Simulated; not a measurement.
PtSe2: single-point calculation

PtSe2 (Cm, 3 atoms in the cell), computed with DFT PBE+D3(BJ), scalar-relativistic, plane waves, PAW, PAW set soft_1, no spin polarisation.

The structure derives from an entry of the Crystallography Open Database. Figures and captions count atoms from 1; the log counts them from 0 in places.

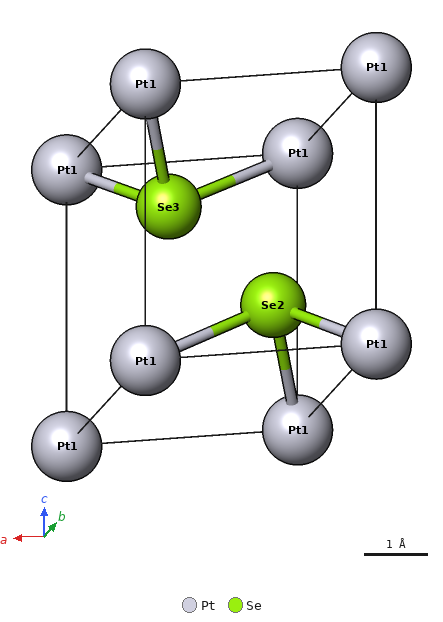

Figure 1. The input geometry (ball-and-stick view of the cell of the calculation, seen at an oblique angle; atoms are numbered from 1 in the order of the input). Near neighbours in the crystal (not all of them lie inside the picture): Pt has 6 Se at 2.43 to 2.57 Å; Se has 3 Pt at 2.43 to 2.57 Å.

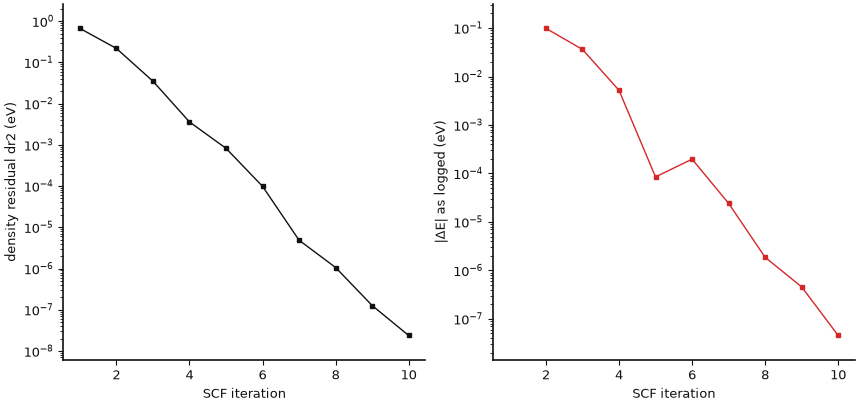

Figure 2. Convergence of the self-consistent field: density residual dr2 and size of the energy change against the SCF iteration. The residual falls at every step.

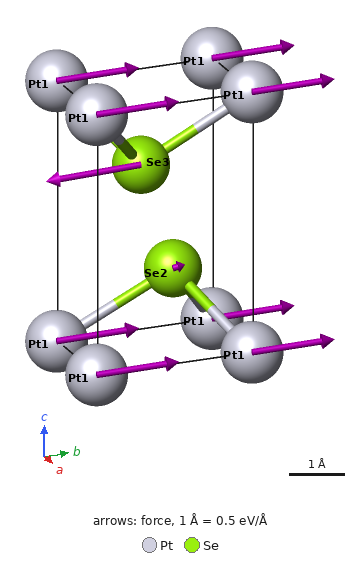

Figure 3. Forces on the atoms as pink arrows (ball-and-stick view of the cell of the calculation, seen slightly off an axis; atoms are numbered from 1 in the order of the input). The largest act on Se3 (0.89 eV/Å); Pt1 (0.78 eV/Å). The geometry is not a stationary point of this energy.

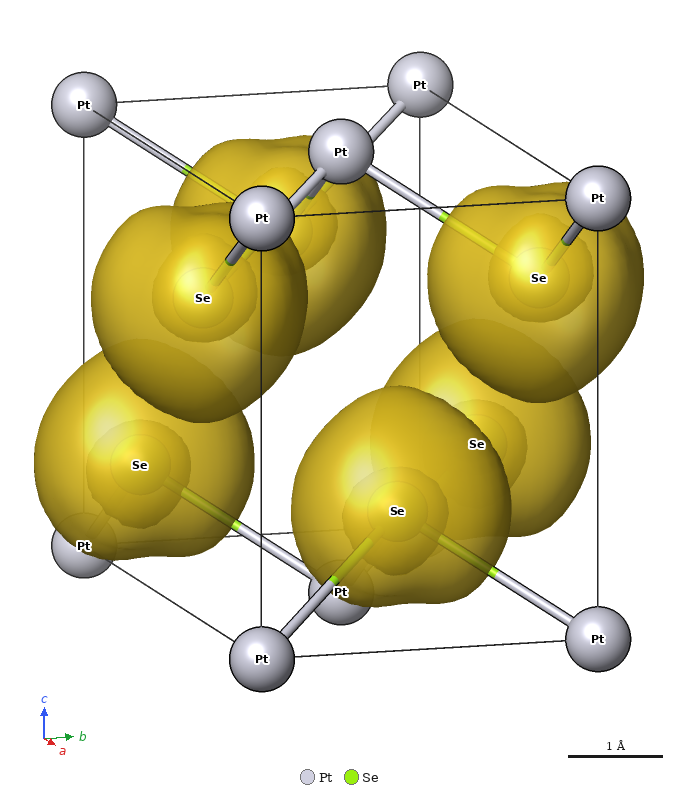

Figure 4. Isosurface of the electron localisation function at 0.6 (yellow), seen slightly off an axis. Only the valence region is drawn (cores and ρ < 0.01 e/Å³ removed). Sticks mark near contacts. The outline is the cell set on symmetry axes. Along the contacts the grid gives the following. Pt–Se (2.43 Å): the ELF is about 0.50 at the midpoint. Pt–Se (2.52 Å): the ELF is about 0.50 at the midpoint. The fields are those of the smooth PAW valence density.

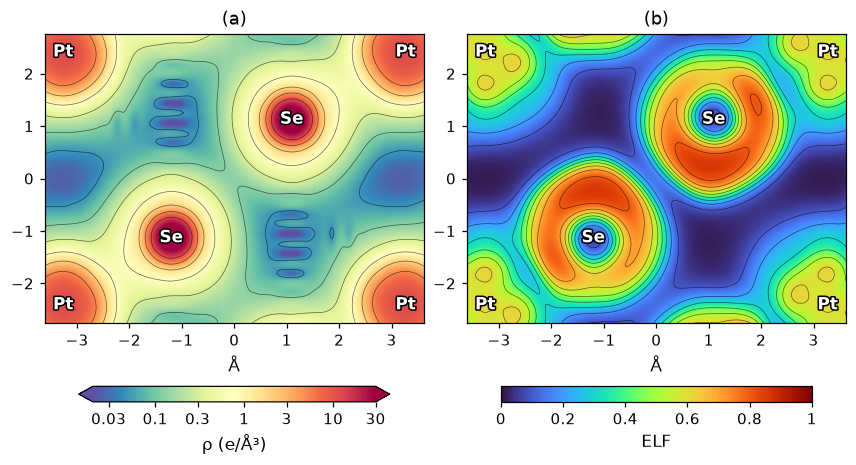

Figure 5. (a) valence electron density; (b) ELF on the (010) plane of the conventional cell. Pt–Se (2.43 Å): ρ is about 0.66 e/Å³ halfway; the ELF is about 0.50 at the midpoint. Pt–Se (2.52 Å): ρ at the midpoint is about 0.57 e/Å³; the ELF is about 0.50 at the midpoint. Away from the nuclei the density in this plane falls to 0.01 e/Å³ at its lowest. The strong features right at Pt lie inside the PAW spheres (semicore, d or f shells) and say nothing about bonding.

These pictures come from the run below.

## Input
```yaml
crystal:
  lattice:
    - [3.771503115, 0.0, 0.0]
    - [-1.8857515575, 3.266217508, 0.0]
    - [0.0, 0.0, 4.8219239451]
  atoms:
    - { symbol: Pt, position: [-0.0033091172, -0.0066182343, 0.0] }
    - { symbol: Se, position: [0.3282356936, 0.6564713873, 0.2655211092] }
    - { symbol: Se, position: [0.6799388997, 0.3598777995, 0.7344788908] }
basis:
  ecutwfc: 420
kpoints:
  mp_grid: { grid: [12, 12, 8] }
hamiltonian:
  xc: pbe
  pseudopotentials: { kind: paw, paw: { folder: soft_1 } }
  dispersion: d3bj
scf:
  occupations: { method: gaussian, width: 0.15 }
output:
  forces: true
  stress: true
  eigenvalues: true
  write_density: true
  write_potential: true
  elf: true
  volumetric_format: npy
```

Launched with:
```bash
dft run input.yaml --threads 1 --pin off --max-ram 2048MiB --backend cpu --events-out ev --progress --plain --runs-dir out
```

## The program's output
```
Engine: dft, aarch64-unknown-linux-gnu
Pseudopotentials: kind: paw
Pseudopotential: Pt, paw, valence charge 18, recommended cutoff 420 eV (normal), [file]
Pseudopotential: Se, paw, valence charge 16, recommended cutoff 420 eV (normal), [file]
Functional definition: PBE
  parameter kappa = 0.804
  parameter beta = 0.06672455060314922
  exchange = pbe_x(kappa = kappa, mu = beta*pi^2/3)
  correlation = pbe_c(beta = beta)
Crystal: 3 atoms, lattice volume = 59.399 Å³
Basis set: ecut = 420 eV, 1169 PW (Γ), exchange–correlation on 54×54×72 points (8 copies of the dense FFT grid, shifted against one another)
Bands: 30, of which v1, the nominal top of the filled ones, is band 25 counted from 1 (24 counted from 0)
Symmetry: 2 space group operations
Space group: Cm (ITA 8), of the structure as read, at distance tolerance 3.9e-5 Å
k-points: 320 of 1152 (time reversal used)
Non-local potential: Pt, projectors of the file, l = 0: 3, l = 1: 2, l = 2: 2, l = 3: 1
Non-local potential: Se, projectors of the file, l = 0: 2, l = 1: 2, l = 2: 3, l = 3: 1
PAW form: soft (Blöchl's): semilocal exchange-correlation on the pseudo side does not see the compensation charge
PAW one-centre angular grid: Pt, 590 points (default); XC on 64 Gauss nodes
PAW one-centre angular grid: Se, 590 points (default); XC on 64 Gauss nodes
Initial density: superposition of atomic densities (chi_scale 0.1, normalization cell, long waves kept (reshape's long-wave potential 0.01 eV rms))
Initial wavefunctions: pseudopotential atomic-orbital guess
Functional: x = pbe(κ = 0.804, μ = 0.2195149727645171), c = pbe(β = 0.06672455060314922)
SCF iter   1: F=—  HF=-23465.542853 eV  |F-HF|=—  |Δ(HF+E_count)|=         —  Δρ=4.80e-2  dr2=6.68e-1  ethr=3.10e-3  ⟨swp⟩=5.2  Hψ=35176  notcnv=0
preconditioner: auto → Kerker (q_TF=auto, 2.651 Å⁻¹)  [metal: Δε(μ)=0.015 eV  Ē_g=10.049 eV  σ=0.150 eV  W_gap=0.06  n_scr=22 (ndim 8)  ℏωp=22.6 eV  f_vac=0.008  D(μ)=0.71/eV (n_scr^D=2)]
SCF iter   2: F=—  HF=-23465.444482 eV  |F-HF|=—  |Δ(HF+E_count)|=   9.84e-2  Δρ=2.48e-2  dr2=2.18e-1  ethr=1.34e-3  ⟨swp⟩=2.0  Hψ=13518  notcnv=0  defer=165
SCF iter   3: F=—  HF=-23465.408275 eV  |F-HF|=—  |Δ(HF+E_count)|=   3.62e-2  Δρ=8.25e-3  dr2=3.50e-2  ethr=4.36e-4  ⟨swp⟩=2.0  Hψ=10943  notcnv=0  defer=165
SCF iter   4: F=—  HF=-23465.403083 eV  |F-HF|=—  |Δ(HF+E_count)|=   5.19e-3  Δρ=1.57e-3  dr2=3.60e-3  ethr=7.00e-5  ⟨swp⟩=3.0  Hψ=18535  notcnv=0  defer=165
SCF iter   5: F=—  HF=-23465.402998 eV  |F-HF|=—  |Δ(HF+E_count)|=   8.49e-5  Δρ=8.09e-4  dr2=8.24e-4  ethr=7.19e-6  ⟨swp⟩=2.0  Hψ=16148  notcnv=0  defer=165
SCF iter   6: F=—  HF=-23465.402801 eV  |F-HF|=—  |Δ(HF+E_count)|=   1.97e-4  Δρ=3.00e-4  dr2=9.86e-5  ethr=1.65e-6  ⟨swp⟩=2.0  Hψ=16161  notcnv=0  defer=165
SCF iter   7: F=—  HF=-23465.402825 eV  |F-HF|=—  |Δ(HF+E_count)|=   2.42e-5  Δρ=7.69e-5  dr2=4.87e-6  ethr=1.97e-7  ⟨swp⟩=2.0  Hψ=13072  notcnv=0  defer=165
SCF iter   8: F=—  HF=-23465.402827 eV  |F-HF|=—  |Δ(HF+E_count)|=   1.86e-6  Δρ=3.34e-5  dr2=1.06e-6  ethr=9.74e-9  ⟨swp⟩=2.0  Hψ=16226  notcnv=0  defer=165
SCF iter   9: F=—  HF=-23465.402827 eV  |F-HF|=—  |Δ(HF+E_count)|=   4.57e-7  Δρ=1.25e-5  dr2=1.27e-7  ethr=2.12e-9  ⟨swp⟩=2.0  Hψ=13408  notcnv=0  defer=165
SCF iter  10: F=-23465.402827 eV  HF=-23465.402827 eV  |F-HF|=1.52e-8  |Δ(HF+E_count)|=   4.54e-8  Δρ=5.92e-6  dr2=2.38e-8  ethr=2.00e-10  ⟨swp⟩=10.7  Hψ=66295  notcnv=0
SCF 1 converged in 10 iterations: F = -23465.402827 eV  dr2 = 2.38e-8
  greatest PAW one-centre occupation: 1.000 electrons in one spin orbital (limit 2), on the Pt atom at site 0 (counted from 0), in its partial waves of l = 0
SCF converged after 10 iterations
Free energy (F): -23465.402827 eV
Harris-Foulkes:  -23465.402827 eV  (|F-HF|=1.52e-8)
Internal energy: -23465.393683 eV  (E = F + TS)
E sigma→0 (E₀):  -23465.398255 eV
Entropy (-TS):   -0.009144 eV (-3.048 meV/atom)
Fermi energy:    13.308745 eV
--- Per-component energies (eV) ---
  E_band       = -953.890242
  E_kinetic    = 818.154288
  E_local      = -6890.312255  (includes V_loc(G=0)·N_el)
  E_nonlocal   = -503.894274
  E_hartree    = 3385.309462
  E_xc         = -403.131509
  E_vxc        = -453.055526  (∫ρ·V_xc dr)
  E_paw        = -13744.707367  (= ΣΔE_a)
  E_vpaw       = -695.400766  (= ΣTr[D̂ρ^β])
  E_aug_tail   = 0.000361  (compensation charges beyond the density's cutoff)
  E_ewald      = -6125.341697
  E_disp       = -1.470692  (pairwise vdW)
  E_smearing   = -0.009144  (= −TS)
  E_closure    = 0.000000  (closes the sum)
  Σ components = -23465.402827   (vs F -23465.402827, Δ=0.00e0)
--- Forces (eV/Å), atoms counted from 1 ---
  atom   1  Pt     0.00000000     0.77025097     0.09569572
  atom   2  Se     0.00000000     0.11476379     0.03112215
  atom   3  Se    -0.00000000    -0.88501451    -0.12680051
  max |Σ_I F_I| component: 1.74e-5 eV/Å
--- Stress (GPa, compression-positive) ---
       -0.975171      -0.000000      -0.000000
       -0.000000       1.968303       2.885111
       -0.000000       2.885113       0.449154
  P = ⅓ Tr σ = 0.4808 GPa (4.808 kbar)
--- Band table (eV; the first three rows and the last of 320) ---
  k-point 0: bands = ["-86.0860", "-40.3044", "-40.2256", "-40.1661", "-35.2544", "-35.2524", "-35.2431", "-35.2426", "-35.2378", "-35.2357", "-35.2314", "-35.2307", "-35.2277", "-35.2249", "-2.3703", "0.7379", "6.1742", "7.0439", "7.1373", "9.4946", "9.5439", "10.8324", "12.1155", "12.5300", "14.0630", "14.1819", "14.6207", "16.6903", "17.4277", "20.3511"]
  k-point 1: bands = ["-86.0860", "-40.3044", "-40.2256", "-40.1661", "-35.2543", "-35.2524", "-35.2430", "-35.2427", "-35.2377", "-35.2356", "-35.2315", "-35.2307", "-35.2277", "-35.2250", "-2.2939", "0.5401", "6.4310", "7.0571", "7.1560", "9.4855", "9.5339", "10.8234", "12.0360", "12.3403", "13.6165", "14.4256", "14.7528", "16.8471", "17.8788", "20.3147"]
  k-point 2: bands = ["-86.0860", "-40.3044", "-40.2256", "-40.1662", "-35.2540", "-35.2525", "-35.2430", "-35.2430", "-35.2373", "-35.2356", "-35.2316", "-35.2306", "-35.2278", "-35.2254", "-2.0700", "0.0567", "6.9962", "7.1713", "7.2024", "9.4660", "9.5112", "10.7776", "11.8585", "11.9897", "12.7006", "14.9242", "15.1089", "17.3210", "18.7326", "20.1994"]
  k-point 319: bands = ["-86.0858", "-40.3079", "-40.2322", "-40.1659", "-35.2539", "-35.2521", "-35.2434", "-35.2427", "-35.2371", "-35.2350", "-35.2326", "-35.2302", "-35.2274", "-35.2257", "-0.4267", "-0.3530", "6.4910", "6.6981", "7.9827", "8.3524", "9.0910", "10.1353", "10.5063", "10.6720", "11.1553", "14.9026", "15.4576", "19.1658", "19.9714", "20.9586"]
```

## Key numbers

| quantity | value |
| --- | --- |
| outcome | converged |
| space group (tolerance 0.01 Å) | Cm (8) |
| electrons treated | 50 |
| free energy | −23465.4028 eV |
| Fermi energy | 13.309 eV |
| gap on the k-point mesh | none (metallic) |
| pressure | 0.48 GPa |
| largest force (length of the vector) | 0.894 eV/Å |
| hardware | 1 thread of Arm Neoverse V1, 24 GiB of memory available, shared host |
| wall time | 77 s |
| peak memory | 0.63 GiB |

## Remarks

Spin–orbit coupling is left out, which matters for Pt.
